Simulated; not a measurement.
# Optical response of SnS₂

Berndtite-2T (SnS₂) in the trigonal space group P3̄m1; a = 3.639 Å and c = 5.868 Å. The response was computed with PBE and spin–orbit coupling, for independent particles, on a mesh of 9 × 9 × 5 k-points, with Gaussian lines of 0.17 eV full width.

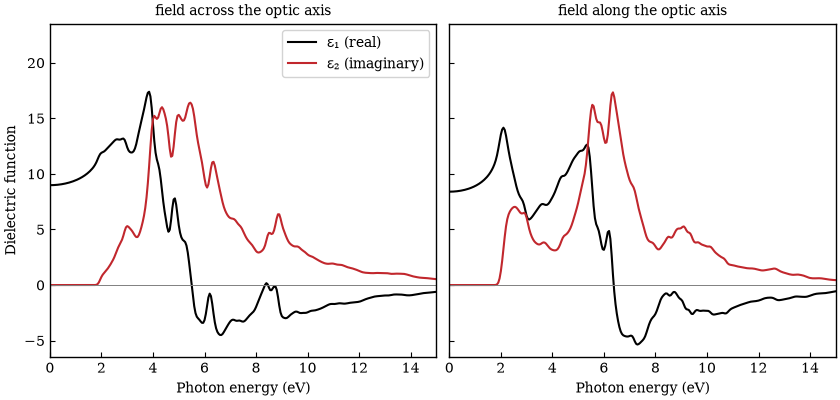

The curve of ε₁ starts from ε∞ = 8.99 with the field across the optic axis, which gives a refractive index of 3.00 for light well below the gap. ε₂ is largest at 5.5 eV (16.4) and almost as large at 4.3 eV, with further clear peaks at 6.3 and 8.9 eV. ε₁ first turns negative at 5.5 eV. With the field along the optic axis, ε₁ starts from 8.40 (an index of 2.90). ε₂ is largest at 6.3 eV, where it reaches 17.3, with further clear peaks at 2.5, 5.6 and 9.1 eV. ε₁ turns negative at 6.4 eV. The smallest vertical gap on the mesh is 1.94 eV.

Small bumps, above all near the onset, can be left over from the k-mesh. Excitons are missing, so measured absorption is stronger near its onset. Local fields are left out too. The smallest gap of all, 1.45 eV on the mesh, is indirect; the weak absorption that sets in there needs phonons and is missing here. PBE as a rule gives too small gaps, so direct absorption probably starts at a higher energy in the real crystal.

The run (SCF and optical response, PBE, spin-orbit, SnS2, 3 atoms, k-mesh 7×7×4, cutoff 420 eV, dense mesh 9×9×5) took 8.6 min on 4 threads of Arm Neoverse V1, shared host.
